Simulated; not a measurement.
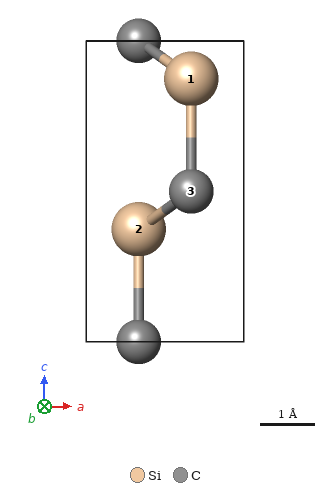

The input geometry (ball-and-stick view of the cell of the calculation, along the b axis; atoms are numbered from 1 in the order of the input). An atom can appear more than once, as a periodic image. Near neighbours in the periodic cell (some may lie outside the picture): Si has 4 C at 2.09 to 2.10 Å; C has 4 Si at 2.09 to 2.10 Å.

**SiC: geometry relaxation (part 1 of 2)**

SiC (4 atoms in the cell), computed with DFT PBEsol, scalar-relativistic, plane waves, PAW, no spin polarisation.

The structure was made by swapping elements on the sites of another compound; it need not be a known phase. It belongs to a series of runs on one base structure; here: Ge -> C on all its sites, cell and atoms relaxed. Figures and captions count atoms from 1; the log counts them from 0 in places.

**The input**
```yaml
crystal:
  lattice:
    - [3.4038051563, 0.0, 0.0]
    - [-1.7019025782, 2.9477817349, 0.0]
    - [0.0, 0.0, 5.622742912]
  atoms:
    - { symbol: Si, position: [0.6666666667, 0.3333333333, 0.8745463422] }
    - { symbol: Si, position: [0.3333333333, 0.6666666667, 0.3745463422] }
    - { symbol: C, position: [0.6666666667, 0.3333333333, 0.5004526578] }
    - { symbol: C, position: [0.3333333333, 0.6666666667, 0.0004526578] }
basis:
  ecutwfc: 420
kpoints:
  mp_grid: { grid: [6, 6, 4] }
hamiltonian:
  xc: pbesol
scf:
  occupations: { method: gaussian, width: 0.1 }
output:
  forces: true
  stress: true
  eigenvalues: true
relax:
  adjacent_minimum: "off"
  f_tol: 0.05
  max_steps: 60
  cell: { stress_tol: 0.5 }
```

Run on 2 threads of Arm Neoverse V1, 24 GiB of memory available, shared host.

Launch command:
```bash
dft run input.yaml --threads 2 --pin off --max-ram 5120MiB --backend cpu --events-out ev --progress --plain --runs-dir out
```

**The program's output**
```
Engine: dft, aarch64-unknown-linux-gnu
Pseudopotentials: kind: paw
Pseudopotential: Si, paw, valence charge 4, recommended cutoff 420 eV (normal), Si.paw
Pseudopotential: C, paw, valence charge 4, recommended cutoff 420 eV (normal), C.paw
Functional definition: PBEsol
  exchange = pbesol_x
  correlation = pbesol_c
Crystal: 4 atoms, lattice volume = 56.417 Å³
Basis set: ecut = 420 eV, 1099 PW (Γ), exchange–correlation on 48×48×80 points (8 copies of the dense FFT grid, shifted against one another)
Bands: 12, of which v1, the nominal top of the filled ones, is band 8 counted from 1 (7 counted from 0)
Symmetry: 12 space group operations
Space group: P63mc (ITA 186), of the structure as read, at distance tolerance 3.8e-5 Å
k-points: 21 of 144 (time reversal used)
Non-local potential: Si, projectors of the file, l = 0: 2, l = 1: 2, l = 2: 2
Non-local potential: C, projectors of the file, l = 0: 2, l = 1: 2, l = 2: 1
PAW form: soft (Blöchl's): semilocal exchange-correlation on the pseudo side does not see the compensation charge
PAW frozen core: Si, regenerated for the run's functional, and the local potential with it (the file was generated under x = pbe(κ = 0.804, μ = 0.2195149727645171), c = pbe(β = 0.06672455060314922))
PAW frozen core: C, regenerated for the run's functional, and the local potential with it (the file was generated under x = pbe(κ = 0.804, μ = 0.2195149727645171), c = pbe(β = 0.06672455060314922))
PAW one-centre angular grid: Si, 110 points (default); XC on 64 Gauss nodes
PAW one-centre angular grid: C, 110 points (default); XC on 64 Gauss nodes
Initial density: superposition of atomic densities (neutral atoms: chi_scale 0, normalization atom), corrected by the library's trained network
Initial wavefunctions: pseudopotential atomic-orbital guess
Functional: x = pbesol(κ = 0.804, μ = 0.12345679012345678), c = pbesol(β = 0.046)
SCF iter   1: F=—  HF=-1735.155058 eV  |F-HF|=—  |Δ(HF+E_count)|=         —  Δρ=9.14e-3  dr2=6.58e-2  ethr=1.77e-3  ⟨swp⟩=5.3  Hψ=1611  notcnv=0
preconditioner: auto → none  [insulator: Δε(μ)=2.080 eV  Ē_g=9.642 eV  σ=0.100 eV  W_gap=1.00  n_scr=8 (ndim 8)  ℏωp=19.8 eV  f_vac=0.000  D(μ)=0.00/eV (n_scr^D=0)  ε∞_Penn≈5.2]
SCF iter   2: F=—  HF=-1735.140872 eV  |F-HF|=—  |Δ(HF+E_count)|=   1.42e-2  Δρ=4.22e-3  dr2=1.16e-2  ethr=4.12e-4  ⟨swp⟩=2.4  Hψ=623  notcnv=0
SCF iter   3: F=—  HF=-1735.137793 eV  |F-HF|=—  |Δ(HF+E_count)|=   3.08e-3  Δρ=1.06e-3  dr2=6.85e-4  ethr=7.24e-5  ⟨swp⟩=2.1  Hψ=387  notcnv=0
SCF iter   4: F=—  HF=-1735.137681 eV  |F-HF|=—  |Δ(HF+E_count)|=   1.12e-4  Δρ=1.54e-4  dr2=8.82e-6  ethr=4.28e-6  ⟨swp⟩=2.0  Hψ=418  notcnv=0
SCF iter   5: F=—  HF=-1735.137678 eV  |F-HF|=—  |Δ(HF+E_count)|=   2.88e-6  Δρ=2.87e-5  dr2=5.70e-7  ethr=5.51e-8  ⟨swp⟩=2.6  Hψ=416  notcnv=0
SCF iter   6: F=-1735.137678 eV  HF=-1735.137678 eV  |F-HF|=9.27e-9  |Δ(HF+E_count)|=   1.59e-7  Δρ=7.24e-6  dr2=2.57e-8  ethr=6.25e-10  ⟨swp⟩=5.4  Hψ=1228  notcnv=0
SCF 1 converged in 6 iterations: F = -1735.137678 eV  dr2 = 2.57e-8
  greatest PAW one-centre occupation: 0.624 electrons in one spin orbital (limit 2), on the C atom at site 2 (counted from 0), in its partial waves of l = 0
relax step   1: F+E_penalty+E_count = -1735.13767811 eV  Δ(F+E_penalty+E_count) = +0.000e0 eV  max|allowed force component| = 1.647e-1 eV/Å  Δτ_max = 0.0000 Å  P = -36.749 GPa  Ω = 56.417 Å³  (6 SCF iters, dr2 threshold 1.00e-7 eV, accepted)
Crystal: 4 atoms, lattice volume = 48.998 Å³
Basis set: ecut = 420 eV, 989 PW (Γ), exchange–correlation on 48×48×80 points (8 copies of the dense FFT grid, shifted against one another)
Initial density: handed on by an earlier stage of this run
Initial wavefunctions: those handed on with the density
iter 1 solved again at ethr=2.69e-3 eV; its pass at ethr=3.10e-3 eV (dr2=4.31e-1 eV) is discarded
SCF iter   1: F=—  HF=-1736.787726 eV  |F-HF|=—  |Δ(HF+E_count)|=         —  Δρ=2.58e-2  dr2=4.34e-1  ethr=2.69e-3  ⟨swp⟩=1.0  Hψ=1890  notcnv=0
preconditioner: auto → none  [insulator: Δε(μ)=2.751 eV  Ē_g=10.784 eV  σ=0.100 eV  W_gap=1.00  n_scr=8 (ndim 8)  ℏωp=21.2 eV  f_vac=0.000  D(μ)=0.00/eV (n_scr^D=0)  ε∞_Penn≈4.9]
SCF iter   2: F=—  HF=-1736.671786 eV  |F-HF|=—  |Δ(HF+E_count)|=   1.16e-1  Δρ=9.42e-3  dr2=4.26e-2  ethr=2.69e-3  ⟨swp⟩=2.1  Hψ=492  notcnv=0
SCF iter   3: F=—  HF=-1736.659512 eV  |F-HF|=—  |Δ(HF+E_count)|=   1.23e-2  Δρ=2.35e-3  dr2=2.50e-3  ethr=2.66e-4  ⟨swp⟩=2.3  Hψ=524  notcnv=0
SCF iter   4: F=—  HF=-1736.659047 eV  |F-HF|=—  |Δ(HF+E_count)|=   4.65e-4  Δρ=2.50e-4  dr2=2.06e-5  ethr=1.56e-5  ⟨swp⟩=2.0  Hψ=418  notcnv=0
SCF iter   5: F=—  HF=-1736.659025 eV  |F-HF|=—  |Δ(HF+E_count)|=   2.18e-5  Δρ=2.92e-5  dr2=4.13e-7  ethr=1.29e-7  ⟨swp⟩=2.1  Hψ=422  notcnv=0
SCF iter   6: F=-1736.659025 eV  HF=-1736.659025 eV  |F-HF|=6.58e-10  |Δ(HF+E_count)|=   4.69e-8  Δρ=4.45e-6  dr2=7.04e-9  ethr=2.50e-9  ⟨swp⟩=5.1  Hψ=1226  notcnv=0
SCF 2 converged in 6 iterations: F = -1736.659025 eV  dr2 = 7.04e-9
  greatest PAW one-centre occupation: 0.628 electrons in one spin orbital (limit 2), on the C atom at site 3 (counted from 0), in its partial waves of l = 0
relax step   2: F+E_penalty+E_count = -1736.65902475 eV  Δ(F+E_penalty+E_count) = -1.521e0 eV  max|allowed force component| = 6.343e-2 eV/Å  Δτ_max = 0.0035 Å  P = -26.766 GPa  Ω = 48.998 Å³  energy of the carried Pulay correction = +8.764e-3 eV  (6 SCF iters, dr2 threshold 4.00e-7 eV, accepted)
Crystal: 4 atoms, lattice volume = 41.903 Å³
Basis set: ecut = 420 eV, 809 PW (Γ), exchange–correlation on 48×48×80 points (8 copies of the dense FFT grid, shifted against one another)
SCF iter   1: F=—  HF=-1737.590207 eV  |F-HF|=—  |Δ(HF+E_count)|=         —  Δρ=3.43e-2  dr2=6.08e-1  ethr=3.10e-3  ⟨swp⟩=5.3  Hψ=1475  notcnv=0
preconditioner: auto → none  [insulator: Δε(μ)=2.635 eV  Ē_g=11.956 eV  σ=0.100 eV  W_gap=1.00  n_scr=2 (ndim 8)  ℏωp=22.9 eV  f_vac=0.000  D(μ)=0.00/eV (n_scr^D=0)  ε∞_Penn≈4.7]
SCF iter   2: F=—  HF=-1737.404544 eV  |F-HF|=—  |Δ(HF+E_count)|=   1.86e-1  Δρ=9.22e-3  dr2=3.04e-2  ethr=3.10e-3  ⟨swp⟩=2.5  Hψ=639  notcnv=0
SCF iter   3: F=—  HF=-1737.394930 eV  |F-HF|=—  |Δ(HF+E_count)|=   9.61e-3  Δρ=2.61e-3  dr2=2.54e-3  ethr=1.90e-4  ⟨swp⟩=2.0  Hψ=403  notcnv=0
SCF iter   4: F=—  HF=-1737.394273 eV  |F-HF|=—  |Δ(HF+E_count)|=   6.57e-4  Δρ=3.09e-4  dr2=2.33e-5  ethr=1.59e-5  ⟨swp⟩=2.0  Hψ=418  notcnv=0
SCF iter   5: F=—  HF=-1737.394260 eV  |F-HF|=—  |Δ(HF+E_count)|=   1.24e-5  Δρ=2.51e-5  dr2=2.18e-7  ethr=2.50e-9  ⟨swp⟩=4.5  Hψ=1511  notcnv=0
SCF iter   6: F=-1737.394260 eV  HF=-1737.394260 eV  |F-HF|=6.41e-10  |Δ(HF+E_count)|=   7.39e-8  Δρ=3.43e-6  dr2=2.81e-9  ethr=1.36e-9  ⟨swp⟩=2.4  Hψ=958  notcnv=0
SCF 3 converged in 6 iterations: F = -1737.394260 eV  dr2 = 2.81e-9
  greatest PAW one-centre occupation: 0.641 electrons in one spin orbital (limit 2), on the C atom at site 3 (counted from 0), in its partial waves of l = 0
relax step   3: F+E_penalty+E_count = -1737.39426025 eV  Δ(F+E_penalty+E_count) = -7.352e-1 eV  max|allowed force component| = 3.672e-2 eV/Å  Δτ_max = 0.0002 Å  P = -2.596 GPa  Ω = 41.903 Å³  energy of the carried Pulay correction = +1.839e-2 eV  (6 SCF iters, dr2 threshold 4.00e-7 eV, accepted)
Crystal: 4 atoms, lattice volume = 41.260 Å³
Basis set: ecut = 420 eV, 785 PW (Γ), exchange–correlation on 48×48×80 points (8 copies of the dense FFT grid, shifted against one another)
iter 1 solved again at ethr=5.00e-5 eV; its pass at ethr=3.10e-3 eV (dr2=8.00e-3 eV) is discarded
SCF iter   1: F=—  HF=-1737.401636 eV  |F-HF|=—  |Δ(HF+E_count)|=         —  Δρ=3.96e-3  dr2=7.84e-3  ethr=5.00e-5  ⟨swp⟩=1.0  Hψ=1571  notcnv=0
preconditioner: auto → none  [insulator: Δε(μ)=2.188 eV  Ē_g=11.893 eV  σ=0.100 eV  W_gap=1.00  n_scr=2 (ndim 8)  ℏωp=23.1 eV  f_vac=0.000  D(μ)=0.00/eV (n_scr^D=0)  ε∞_Penn≈4.8]
SCF iter   2: F=—  HF=-1737.399214 eV  |F-HF|=—  |Δ(HF+E_count)|=   2.42e-3  Δρ=1.00e-3  dr2=3.36e-4  ethr=4.90e-5  ⟨swp⟩=2.0  Hψ=410  notcnv=0
SCF iter   3: F=—  HF=-1737.399089 eV  |F-HF|=—  |Δ(HF+E_count)|=   1.25e-4  Δρ=3.08e-4  dr2=3.19e-5  ethr=2.10e-6  ⟨swp⟩=2.0  Hψ=380  notcnv=0
SCF iter   4: F=—  HF=-1737.399082 eV  |F-HF|=—  |Δ(HF+E_count)|=   7.02e-6  Δρ=4.09e-5  dr2=4.11e-7  ethr=1.99e-7  ⟨swp⟩=2.0  Hψ=416  notcnv=0
SCF iter   5: F=-1737.399082 eV  HF=-1737.399082 eV  |F-HF|=1.30e-9  |Δ(HF+E_count)|=   1.20e-7  Δρ=3.09e-6  dr2=3.48e-9  ethr=2.50e-9  ⟨swp⟩=5.0  Hψ=1227  notcnv=0
SCF 4 converged in 5 iterations: F = -1737.399082 eV  dr2 = 3.48e-9
  greatest PAW one-centre occupation: 0.643 electrons in one spin orbital (limit 2), on the C atom at site 3 (counted from 0), in its partial waves of l = 0
relax step   4: F+E_penalty+E_count = -1737.39908228 eV  Δ(F+E_penalty+E_count) = -4.822e-3 eV  max|allowed force component| = 1.258e-2 eV/Å  Δτ_max = 0.0022 Å  P = +0.772 GPa  Ω = 41.260 Å³  energy of the carried Pulay correction = +1.933e-2 eV  (5 SCF iters, dr2 threshold 4.00e-7 eV, accepted)
Crystal: 4 atoms, lattice volume = 41.394 Å³
iter 1 solved again at ethr=2.60e-6 eV; its pass at ethr=3.10e-3 eV (dr2=4.16e-4 eV) is discarded
SCF iter   1: F=—  HF=-1737.399595 eV  |F-HF|=—  |Δ(HF+E_count)|=         —  Δρ=9.59e-4  dr2=4.30e-4  ethr=2.60e-6  ⟨swp⟩=2.0  Hψ=1639  notcnv=0
preconditioner: auto → none  [insulator: Δε(μ)=2.114 eV  Ē_g=11.843 eV  σ=0.100 eV  W_gap=1.00  n_scr=2 (ndim 8)  ℏωp=23.1 eV  f_vac=0.000  D(μ)=0.00/eV (n_scr^D=0)  ε∞_Penn≈4.8]
SCF iter   2: F=—  HF=-1737.399461 eV  |F-HF|=—  |Δ(HF+E_count)|=   1.35e-4  Δρ=2.73e-4  dr2=2.31e-5  ethr=2.60e-6  ⟨swp⟩=2.0  Hψ=409  notcnv=0
SCF iter   3: F=—  HF=-1737.399430 eV  |F-HF|=—  |Δ(HF+E_count)|=   3.07e-5  Δρ=9.93e-5  dr2=2.55e-6  ethr=1.44e-7  ⟨swp⟩=2.2  Hψ=399  notcnv=0
SCF iter   4: F=-1737.399429 eV  HF=-1737.399429 eV  |F-HF|=4.88e-9  |Δ(HF+E_count)|=   5.10e-7  Δρ=2.27e-5  dr2=1.06e-7  ethr=2.50e-9  ⟨swp⟩=5.4  Hψ=1239  notcnv=0
SCF 5 converged in 4 iterations: F = -1737.399429 eV  dr2 = 1.06e-7
relax step   5: F+E_penalty+E_count = -1737.39942939 eV  Δ(F+E_penalty+E_count) = -3.471e-4 eV  max|allowed force component| = 1.859e-3 eV/Å  Δτ_max = 0.0006 Å  P = +0.056 GPa  Ω = 41.394 Å³  energy of the carried Pulay correction = +1.913e-2 eV  (4 SCF iters, dr2 threshold 4.00e-7 eV, accepted)
Basis set: ecut = 420 eV, 785 PW (Γ), exchange–correlation on 48×48×72 points (8 copies of the dense FFT grid, shifted against one another)
Initial wavefunctions: pseudopotential atomic-orbital guess (no wavefunctions were taken with the density)
iter 1 solved again at ethr=1.41e-7 eV; its pass at ethr=3.10e-3 eV (dr2=2.26e-5 eV) is discarded
SCF iter   1: F=—  HF=-1737.393527 eV  |F-HF|=—  |Δ(HF+E_count)|=         —  Δρ=4.82e-4  dr2=1.32e-5  ethr=1.41e-7  ⟨swp⟩=2.8  Hψ=2335  notcnv=0
preconditioner: auto → none  [insulator: Δε(μ)=2.122 eV  Ē_g=11.848 eV  σ=0.100 eV  W_gap=1.00  n_scr=2 (ndim 8)  ℏωp=23.1 eV  f_vac=0.000  D(μ)=0.00/eV (n_scr^D=0)  ε∞_Penn≈4.8]
SCF iter   2: F=—  HF=-1737.393498 eV  |F-HF|=—  |Δ(HF+E_count)|=   2.94e-5  Δρ=2.37e-4  dr2=2.80e-6  ethr=8.24e-8  ⟨swp⟩=2.2  Hψ=423  notcnv=0
SCF iter   3: F=—  HF=-1737.393506 eV  |F-HF|=—  |Δ(HF+E_count)|=   7.99e-6  Δρ=6.25e-5  dr2=4.82e-7  ethr=1.75e-8  ⟨swp⟩=2.5  Hψ=430  notcnv=0
SCF iter   4: F=-1737.393506 eV  HF=-1737.393506 eV  |F-HF|=1.01e-9  |Δ(HF+E_count)|=   2.56e-7  Δρ=3.70e-6  dr2=1.52e-9  ethr=2.50e-11  ⟨swp⟩=3.8  Hψ=1169  notcnv=0
SCF 6 converged in 4 iterations: F = -1737.393506 eV  dr2 = 1.52e-9
relax step   6: F+E_penalty+E_count = -1737.39350606 eV  Δ(F+E_penalty+E_count) = +5.923e-3 eV  max|allowed force component| = 1.650e-3 eV/Å  Δτ_max = 0.0000 Å  P = -0.174 GPa  Ω = 41.394 Å³  stress off target by 3.90e-1 GPa  SCF on the basis re-selected at this cell (its energy is not comparable with the rows above)  (4 SCF iters)
```
